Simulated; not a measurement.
# Field-gradient calculation of NiSi₂

- system: NiSi₂ (Fm-3m, 3 atoms in the cell)
- method: DFT, r2SCAN, plane-wave PAW, default files, scalar-relativistic, frozen cores, spin-polarised

It belongs to a series of runs on one base structure; here: functional r2SCAN at the relaxed positions. Figures and captions count atoms from 1; the log counts them from 0 in places.

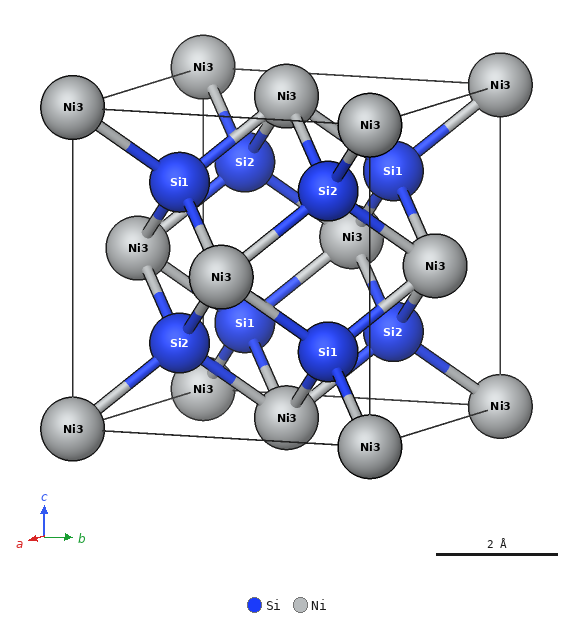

The structure (ball-and-stick view of the cell 4 times as large as that of the calculation, set on its symmetry axes, seen slightly off an axis; atoms are numbered from 1 in the order of the input).

**Results in brief**

```json
{"quantity": "outcome", "value": "converged"}
{"quantity": "space group (tolerance 0.01 Å)", "value": "Fm-3m (225)"}
{"quantity": "electrons treated", "value": "26"}
{"quantity": "free energy", "value": "−7124.4743 eV"}
{"quantity": "Fermi energy", "value": "13.325 eV"}
{"quantity": "net moment of the cell", "value": "0.00 μB"}
{"quantity": "integrated absolute moment", "value": "0.00 μB"}
{"quantity": "pressure", "value": "−1.85 GPa"}
{"quantity": "field gradient V_zz (10²¹ V/m²)", "value": "zero at all sites"}
{"quantity": "largest force (length of the vector), held atoms and coordinates included", "value": "under 0.001 eV/Å"}
{"quantity": "hardware", "value": "1 thread of Intel Xeon @ 2.50GHz (Skylake/Cascade Lake), 189 GiB of memory available, shared host"}
{"quantity": "wall time", "value": "2.1 min"}
{"quantity": "peak memory", "value": "0.62 GiB"}
```

**Remarks**

Warnings of the run: some starting moments were not kept; the state was not tested for a lower one.

**Input file**
```yaml
crystal:
  lattice:
    - [0.0, 2.703, 2.703]
    - [2.703, 0.0, 2.703]
    - [2.703, 2.703, 0.0]
  atoms:
    - { symbol: Si, position: [0.25, 0.25, 0.25] }
    - { symbol: Si, position: [0.75, 0.75, 0.75] }
    - { symbol: Ni, position: [0.0, 0.0, 0.0], spin: 1.5 }
magnetization:
  spin_polarized: true
kpoints:
  mp_grid: { grid: [15, 15, 15] }
scf:
  occupations: { method: fermi_dirac, width: 0.05 }
hamiltonian:
  xc: r2scan
  pseudopotentials: { kind: paw, frozen_core: stored }
output:
  forces: true
  stress: true
  populations: true
  efg: { quadrupole_moments_barn: { Ni: 0.162 } }
```

Launched with:
```bash
dft run input.yaml --threads 1 --pin off --max-ram 3072MiB --backend cpu --events-out ev --progress --plain --runs-dir out
```

**Output**
```
Engine: dft, x86_64-unknown-linux-gnu
Pseudopotentials: kind: paw
Pseudopotential: Si, paw, valence charge 4, recommended cutoff 500 eV (meta_gga), Si.paw
Pseudopotential: Ni, paw, valence charge 18, recommended cutoff 500 eV (meta_gga), Ni.paw
Functional definition: r2SCAN
  parameter k0 = 0.174
  parameter k1 = 0.065
  parameter a1 = 4.9479
  exchange = r2scan_x(k0 = k0, k1 = k1, a1 = a1)
  correlation = r2scan_c
Crystal: 3 atoms, lattice volume = 39.497 Å³
Basis set: ecut = 500 eV, 965 PW (Γ), exchange–correlation on 120×120×120 points (64 copies of the dense FFT grid, shifted against one another)
Bands: 18, of which v1, the nominal top of the filled ones, is band 13 counted from 1 (12 counted from 0)
Symmetry: 48 space group operations
Space group: Fm-3m (ITA 225), of the structure as read, at distance tolerance 3.4e-5 Å
Magnetic group: BNS 225.116 (UNI 1618), of the structure as read, at distance tolerance 3.4e-5 Å
k-points: 120 of 3375
Non-local potential: Si, projectors of the file, l = 0: 2, l = 1: 2, l = 2: 2
Non-local potential: Ni, projectors of the file, l = 0: 3, l = 1: 2, l = 2: 3, l = 3: 1
PAW form: soft (Blöchl's): semilocal exchange-correlation on the pseudo side does not see the compensation charge
PAW frozen core: Si, as the file was generated: the input asks for it (`frozen_core: stored`)
PAW frozen core: Ni, as the file was generated: the input asks for it (`frozen_core: stored`)
PAW one-centre angular grid: Si, 302 points (default); XC on 160 Gauss nodes
PAW one-centre angular grid: Ni, 590 points (default); XC on 160 Gauss nodes
Initial density: superposition of atomic densities (chi_scale 0.1, normalization cell)
Starting moments: Σ|m| = 1.5 μB on 1 of 3 sites
Initial wavefunctions: pseudopotential atomic-orbital guess
Functional: x = r2scan, c = r2scan; τ floored in thin density (d = 2e-4 eV/Å³)
SCF iter   1: F=—  HF=-7121.860534 eV  |F-HF|=—  |Δ(HF+E_count)|=         —  Δρ=6.99e-2 (↑6.99e-2 ↓4.46e-2)  dr2=1.02e0  dr2_τ=2.27e-2  dr2_m=9.28e-1  M=0.370 μB ∫|m|=1.015 μB  β_m=0.40  ethr=3.10e-3  ⟨swp⟩=6.2  Hψ=22650  notcnv=0
Mixer restart at iter 1: flushing history
preconditioner: auto → Kerker (q_TF=auto, 2.545 Å⁻¹)  [metal: Δε(μ)=0.002 eV  Ē_g=9.412 eV  σ=0.050 eV  W_gap=0.01  n_scr=14 (ndim 8)  ℏωp=25.1 eV  f_vac=0.000  D(μ)=0.73/eV (n_scr^D=0)]
spin=Collinear: Kerker preconditioning applied to the charge; magnetization (m = ρ↑ − ρ↓) channel mixes plain (no charge-response kernel on spin).
SCF iter   2: F=—  HF=-7122.324951 eV  |F-HF|=—  |Δ(HF+E_count)|=   4.64e-1  Δρ=5.95e-2 (↑3.25e-2 ↓5.95e-2)  dr2=1.10e0  dr2_τ=4.07e-3  dr2_m=6.36e-1  M=0.290 μB ∫|m|=0.824 μB  β_m=0.41  ethr=3.10e-3  ⟨swp⟩=2.0  Hψ=7311  notcnv=0  defer=114  κ⁻¹=1.0e0(r=1)
SCF iter   3: F=—  HF=-7122.928478 eV  |F-HF|=—  |Δ(HF+E_count)|=   6.04e-1  Δρ=5.04e-2 (↑2.87e-2 ↓5.04e-2)  dr2=8.95e-1  dr2_τ=2.08e-3  dr2_m=4.62e-1  M=0.259 μB ∫|m|=0.754 μB  β_m=0.30  ethr=3.10e-3  ⟨swp⟩=2.0  Hψ=5372  notcnv=0  defer=104  κ⁻¹=2.3e-2(r=2)
SCF iter   4: F=—  HF=-7124.360926 eV  |F-HF|=—  |Δ(HF+E_count)|=    1.43e0  Δρ=9.87e-3 (↑9.87e-3 ↓8.01e-3)  dr2=1.38e-1  dr2_τ=2.30e-4  dr2_m=1.10e-2  M=0.065 μB ∫|m|=0.281 μB  β_m=0.30  ethr=3.10e-3  ⟨swp⟩=3.1  Hψ=9302  notcnv=0  defer=115  κ⁻¹=7.8e-4(r=3)
SCF iter   5: F=—  HF=-7124.365646 eV  |F-HF|=—  |Δ(HF+E_count)|=         —  Δρ=5.33e-3 (↑5.33e-3 ↓4.26e-3)  dr2=2.33e-2  dr2_τ=1.75e-4  dr2_m=4.18e-3  M=0.036 μB ∫|m|=0.169 μB  β_m=0.30  ethr=5.30e-4  ⟨swp⟩=2.6  Hψ=9975  notcnv=0  defer=65
Mixer restart at iter 5: flushing history
SCF iter   6: F=—  HF=-7124.398278 eV  |F-HF|=—  |Δ(HF+E_count)|=   3.26e-2  Δρ=6.98e-3 (↑6.98e-3 ↓3.53e-3)  dr2=1.65e-2  dr2_τ=6.22e-5  dr2_m=3.46e-3  M=0.035 μB ∫|m|=0.145 μB  β_m=0.30  ethr=8.95e-5  ⟨swp⟩=2.1  Hψ=5333  notcnv=0  defer=65  κ⁻¹=1.0e0(r=1)
SCF iter   7: F=—  HF=-7124.420758 eV  |F-HF|=—  |Δ(HF+E_count)|=   2.25e-2  Δρ=6.36e-3 (↑6.36e-3 ↓2.65e-3)  dr2=1.27e-2  dr2_τ=5.78e-5  dr2_m=3.22e-3  M=0.033 μB ∫|m|=0.131 μB  β_m=1.00  ethr=6.36e-5  ⟨swp⟩=2.5  Hψ=6075  notcnv=0  defer=65  κ⁻¹=2.7e-2(r=2)
SCF iter   8: F=—  HF=-7124.469270 eV  |F-HF|=—  |Δ(HF+E_count)|=   4.85e-2  Δρ=3.72e-3 (↑3.72e-3 ↓1.35e-3)  dr2=7.89e-3  dr2_τ=9.73e-6  dr2_m=6.51e-4  M=0.019 μB ∫|m|=0.055 μB  β_m=0.45  ethr=4.88e-5  ⟨swp⟩=2.1  Hψ=8469  notcnv=0  defer=65  κ⁻¹=7.3e-3(r=3)
SCF iter   9: F=—  HF=-7124.471515 eV  |F-HF|=—  |Δ(HF+E_count)|=   2.24e-3  Δρ=8.76e-4 (↑7.52e-4 ↓8.76e-4)  dr2=1.26e-3  dr2_τ=2.51e-6  dr2_m=1.61e-5  M=0.009 μB ∫|m|=0.021 μB  β_m=0.39  ethr=3.03e-5  ⟨swp⟩=2.2  Hψ=7172  notcnv=0  defer=65  κ⁻¹=1.2e-3(r=4)
SCF iter  10: F=—  HF=-7124.473846 eV  |F-HF|=—  |Δ(HF+E_count)|=   2.33e-3  Δρ=5.72e-4 (↑5.48e-4 ↓5.72e-4)  dr2=2.46e-4  dr2_τ=6.59e-7  dr2_m=4.00e-6  M=-0.000 μB ∫|m|=0.003 μB  β_m=1.00  ethr=4.84e-6  ⟨swp⟩=2.0  Hψ=7924  notcnv=0  defer=63  κ⁻¹=3.7e-4(r=5)
SCF iter  11: F=—  HF=-7124.473989 eV  |F-HF|=—  |Δ(HF+E_count)|=   1.43e-4  Δρ=1.01e-3 (↑1.01e-3 ↓7.85e-4)  dr2=8.25e-4  dr2_τ=5.80e-7  dr2_m=5.35e-6  M=-0.002 μB ∫|m|=0.007 μB  β_m=0.30  ethr=9.48e-7  ⟨swp⟩=2.0  Hψ=7622  notcnv=0  defer=59  κ⁻¹=2.2e-4(r=6)
SCF iter  12: F=—  HF=-7124.474160 eV  |F-HF|=—  |Δ(HF+E_count)|=   1.71e-4  Δρ=6.26e-4 (↑6.26e-4 ↓5.87e-4)  dr2=3.93e-4  dr2_τ=3.30e-7  dr2_m=5.02e-7  M=-0.002 μB ∫|m|=0.005 μB  β_m=0.30  ethr=9.48e-7  ⟨swp⟩=1.7  Hψ=5071  notcnv=0  defer=59  κ⁻¹=1.7e-5(r=7)
SCF iter  13: F=—  HF=-7124.474295 eV  |F-HF|=—  |Δ(HF+E_count)|=   1.35e-4  Δρ=9.63e-5 (↑9.63e-5 ↓7.21e-5)  dr2=3.14e-6  dr2_τ=1.34e-8  dr2_m=1.54e-6  M=-0.001 μB ∫|m|=0.004 μB  β_m=0.30  ethr=9.48e-7  ⟨swp⟩=2.4  Hψ=6448  notcnv=0  defer=59  κ⁻¹=4.3e-6(r=8)
SCF iter  14: F=—  HF=-7124.474301 eV  |F-HF|=—  |Δ(HF+E_count)|=   6.17e-6  Δρ=1.72e-4 (↑1.72e-4 ↓1.41e-4)  dr2=3.09e-5  dr2_τ=5.96e-8  dr2_m=1.69e-7  M=-0.001 μB ∫|m|=0.003 μB  β_m=1.00  ethr=1.21e-8  ⟨swp⟩=2.0  Hψ=7573  notcnv=0  defer=59  κ⁻¹=1.2e-5(r=8)
SCF iter  15: F=—  HF=-7124.474320 eV  |F-HF|=—  |Δ(HF+E_count)|=   1.93e-5  Δρ=5.72e-5 (↑4.67e-5 ↓5.72e-5)  dr2=2.35e-6  dr2_τ=2.59e-9  dr2_m=1.20e-8  M=-0.000 μB ∫|m|=0.001 μB  β_m=1.00  ethr=1.21e-8  ⟨swp⟩=2.6  Hψ=7833  notcnv=0  defer=59  κ⁻¹=2.6e-6(r=8)
SCF iter  16: F=—  HF=-7124.474321 eV  |F-HF|=—  |Δ(HF+E_count)|=   5.37e-7  Δρ=1.43e-5 (↑1.19e-5 ↓1.43e-5)  dr2=7.87e-9  dr2_τ=2.18e-10  dr2_m=5.69e-8  M=-0.000 μB ∫|m|=0.001 μB  β_m=1.00  ethr=9.02e-9  ⟨swp⟩=2.3  Hψ=6670  notcnv=0  defer=58  κ⁻¹=3.3e-7(r=8)
SCF iter  17: F=—  HF=-7124.474323 eV  |F-HF|=—  |Δ(HF+E_count)|=   1.94e-6  Δρ=1.29e-5 (↑1.29e-5 ↓3.42e-6)  dr2=6.50e-8  dr2_τ=1.71e-10  dr2_m=1.02e-8  M=-0.000 μB ∫|m|=0.001 μB  β_m=0.30  ethr=3.03e-11  ⟨swp⟩=3.0  Hψ=10426  notcnv=0  defer=58  κ⁻¹=2.7e-7(r=8)
SCF iter  18: F=—  HF=-7124.474324 eV  |F-HF|=—  |Δ(HF+E_count)|=   1.60e-6  Δρ=7.63e-6 (↑7.63e-6 ↓3.45e-6)  dr2=3.00e-8  dr2_τ=1.60e-11  dr2_m=1.88e-9  M=-0.000 μB ∫|m|=0.000 μB  β_m=0.30  ethr=3.03e-11  ⟨swp⟩=3.1  Hψ=10122  notcnv=0  defer=58  κ⁻¹=1.5e-7(r=8)
SCF iter  19: F=—  HF=-7124.474325 eV  |F-HF|=—  |Δ(HF+E_count)|=   1.33e-7  Δρ=3.98e-6 (↑2.70e-6 ↓3.98e-6)  dr2=1.14e-8  dr2_τ=2.15e-11  dr2_m=4.38e-10  M=-0.000 μB ∫|m|=0.000 μB  β_m=0.75  ethr=3.03e-11  ⟨swp⟩=2.5  Hψ=7891  notcnv=0  defer=58  κ⁻¹=1.7e-7(r=8)
SCF iter  20: F=—  HF=-7124.474325 eV  |F-HF|=—  |Δ(HF+E_count)|=   1.24e-9  Δρ=2.91e-6 (↑1.90e-6 ↓2.91e-6)  dr2=5.82e-9  dr2_τ=4.17e-12  dr2_m=1.13e-10  M=0.000 μB ∫|m|=0.000 μB  β_m=0.79  ethr=3.03e-11  ⟨swp⟩=2.0  Hψ=7437  notcnv=0  defer=58  κ⁻¹=1.4e-7(r=8)
SCF iter  21: F=-7124.474325 eV  HF=-7124.474325 eV  |F-HF|=2.31e-10  |Δ(HF+E_count)|=   2.50e-9  Δρ=8.17e-7 (↑8.17e-7 ↓6.62e-7)  dr2=5.85e-10  dr2_τ=5.73e-13  dr2_m=2.35e-12  M=0.000 μB ∫|m|=0.000 μB  ethr=2.24e-11  ⟨swp⟩=3.1  Hψ=14057  notcnv=0
SCF 1 converged in 21 iterations: F = -7124.474325 eV  dr2 = 5.85e-10
  greatest PAW one-centre occupation: 1.000 electrons in one spin orbital (limit 2), on the Ni atom at site 2 (counted from 0), in its partial waves of l = 1
```

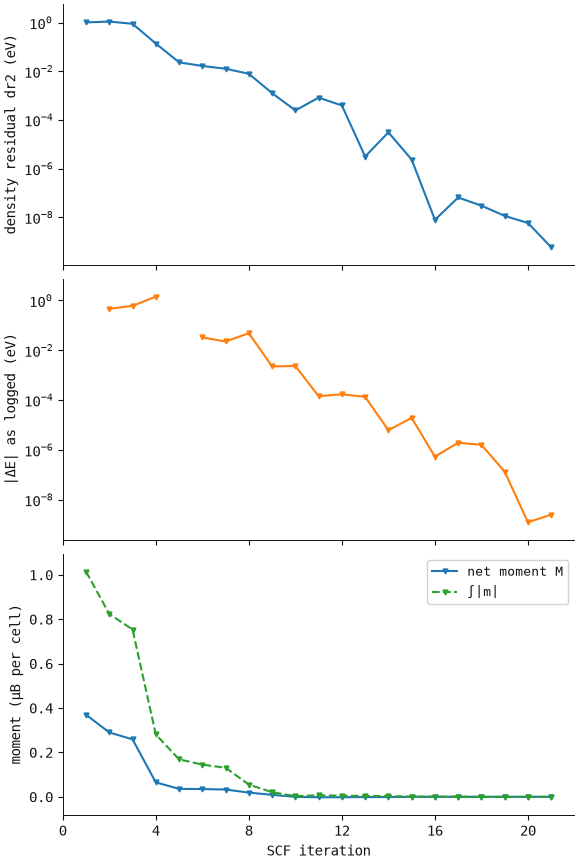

Convergence of the self-consistent field: density residual dr2, size of the energy change and magnetic moment against the SCF iteration. The residual falls unevenly and jumps up by a factor of two or more 3 times on the way down. The net moment goes from 0.4 to 0.0 μB per cell, and ∫|m| falls to zero.

```
WARN: the starting moments were not kept: the SCF closed with an absolute magnetisation of 6.3e-6 μB, where they sum to 1.5 μB in size (1 site). That is at most 0.1 of that sum. Measured as dr2_m measures the in/out step, that magnetisation stands 6.0e-11 eV from none, at or under the dr2_threshold of 1.0e-7 eV: it is no larger than a step whose dr2_m would equal this threshold. The system may hold no moment; this SCF shows only that its start led to no more than that. To try another start: raise the starting moments (crystal.atoms[].spin, magnetization.per_species, magnetization.initial_magnetization, or on a non-collinear deck that types none of these the spinor_matrix: blocks that start its atoms; where the total moment is fixed, keep their sum and leave initial_magnetization as it is; typed ones take the place of any that the run laid by itself, positive ones on a crystal's lanthanoids without a Hubbard term where scf.initial_density.shell_occupations: [] is typed) or, if the notice of its spin-set hold's release reads "site moments contracting" or "site moments show no strong build", lengthen the hold (scf.mixing.spin_hold: { on: { confirm: 4 } }). Each may lead to a state that holds a moment. A second SCF, from the converged charge density, with the starting moments and any scf.initial_density.shell_occupations laid on it anew, would have followed, and was not run: the deck does not ask for one (magnetization.retry_lost_moments is false, the default). To let it run, set magnetization.retry_lost_moments: true and run the deck again, where that key's refused combinations let it; where memory then withholds it, that run's warning says so.
this state was not tested for a lower state beside it, because the mixer in use, unlike msr1, does not test its closes by its own steps (another_mixer; see scf.mixing.algorithm and scf.lower_state_search)
SCF converged after 21 iterations
Magnetization: 0.0000 μB (13.0000 up, 13.0000 down)
Absolute magnetization: 0.0000 μB (∫|ρ↑−ρ↓|, with the PAW one-centre terms)
Spin contamination: 0.0000 ħ² per cell (⟨S²⟩ above its minimum at these occupations)
Per-site moments (μB) at R_I (Å): [(5.146827816881289e-8, 0.9656074999021018), (5.146827814492256e-8, 0.9656074999021016), (3.947110039005004e-6, 0.9656074999021016)]
Free energy (F): -7124.474325 eV
Harris-Foulkes:  -7124.474325 eV  (|F-HF|=2.31e-10)
Internal energy: -7124.468667 eV  (E = F + TS)
E sigma→0 (E₀):  -7124.471496 eV
Entropy (-TS):   -0.005657 eV (-1.886 meV/atom)
Fermi energy:    13.324703 eV
--- Per-component energies (eV) ---
  E_band       = -370.729356
  E_kinetic    = 370.365500
  E_local      = -4912.774614  (includes V_loc(G=0)·N_el)
  E_nonlocal   = 681.250017
  E_hartree    = 2129.333718
  E_xc         = -185.883621
  E_vxc        = -223.585619  (∫ρ·V_xc dr)
  E_paw        = -2678.911072  (= ΣΔE_a)
  E_vpaw       = -558.179463  (= ΣTr[D̂ρ^β])
  E_aug_tail   = 0.000259  (compensation charges beyond the density's cutoff)
  E_vtau       = 13.529353  (kinetic-family band-sum trace: ∫τ·v_τ [+ j·A + Jᵃ·Aᵃ] dr)
  E_ewald      = -2527.848854
  E_smearing   = -0.005657  (= −TS)
  E_closure    = -0.000000  (closes the sum)
  Σ components = -7124.474325   (vs F -7124.474325, Δ=0.00e0)
--- Forces (eV/Å), atoms counted from 1 ---
  atom   1  Si     0.00000000    -0.00000000     0.00000000
  atom   2  Si     0.00000000    -0.00000000     0.00000000
  atom   3  Ni    -0.00000000    -0.00000000    -0.00000000
  max |Σ_I F_I| component: 4.16e-17 eV/Å
--- Stress (GPa, compression-positive) ---
       -1.850827       0.000000      -0.000000
       -0.000000      -1.850827       0.000000
       -0.000000       0.000000      -1.850827
  P = ⅓ Tr σ = -1.8508 GPa (-18.508 kbar)
--- PAW observables at the nuclei: V_zz in 10²¹ V/m², potentials from the cell's mean, atoms counted from 1 ---
  atom   1  Si V_zz =    +0.000000   η = 0.0000   by run symmetry: forbidden
            electrostatic potential = -1363.292154 V   contact ρ = 12788.779969 e/Å³   contact ρ_s (e/Å³): all electrons +0.000025, valence +0.000025
  atom   2  Si V_zz =    +0.000000   η = 0.0000   by run symmetry: forbidden
            electrostatic potential = -1363.292154 V   contact ρ = 12788.779969 e/Å³   contact ρ_s (e/Å³): all electrons +0.000025, valence +0.000025
  atom   3  Ni V_zz =    +0.000000   η = 0.0000   by run symmetry: forbidden   C_q = +0.0000 MHz
            electrostatic potential = -3571.310392 V   contact ρ = 130289.254280 e/Å³   contact ρ_s (e/Å³): all electrons -0.000111, valence -0.000095
--- Band table (eV; the first three rows and the last of 240) ---
  k-point 0 ↑: bands = ["-95.0974", "-54.0192", "-54.0192", "-54.0192", "-1.3615", "7.7737", "7.7737", "7.7737", "9.5305", "9.5305", "13.2908", "15.0315", "15.0315", "15.0315", "15.5515", "15.5515", "15.5515", "18.3458"]
  k-point 1 ↑: bands = ["-95.0974", "-54.0192", "-54.0192", "-54.0192", "-1.2919", "7.6341", "7.7964", "7.7964", "9.5174", "9.5174", "13.1365", "14.2246", "14.6129", "14.6129", "15.9763", "15.9763", "16.5882", "18.0174"]
  k-point 2 ↑: bands = ["-95.0974", "-54.0194", "-54.0192", "-54.0192", "-1.0840", "7.2309", "7.8607", "7.8607", "9.4853", "9.4853", "12.2976", "14.0406", "14.0406", "14.1008", "16.3468", "16.3468", "17.5676", "17.7539"]
  k-point 119 ↓: bands = ["-95.0975", "-54.0200", "-54.0199", "-54.0196", "3.7646", "3.8477", "5.7360", "6.3225", "9.2903", "9.3345", "9.5788", "9.9128", "10.6532", "15.2062", "15.9944", "18.1225", "19.0632", "22.0664"]
--- Löwdin populations: 3 sites ---
  site symbol       q [e]    m [muB]
     0     Si      4.0678     0.0000
     1     Si      4.0678     0.0000
     2     Ni     17.4839     0.0000
  spilling = 0.014633 (of n_electrons = 26.000000)
```

**File populations.tsv**
```
# site	symbol	l	j	q_up	q_dn
# orbitals = lowdin
# n_electrons = 26.000000
# spilling = 0.014633
0	Si	0_3S	-	0.636928	0.636928
0	Si	1_3P	-	1.396983	1.396984
1	Si	0_3S	-	0.636928	0.636928
1	Si	1_3P	-	1.396983	1.396984
2	Ni	0_3S	-	0.991641	0.991641
2	Ni	0_4S	-	0.291363	0.291363
2	Ni	1_3P	-	2.997638	2.997638
2	Ni	2_3D	-	4.461313	4.461310
```
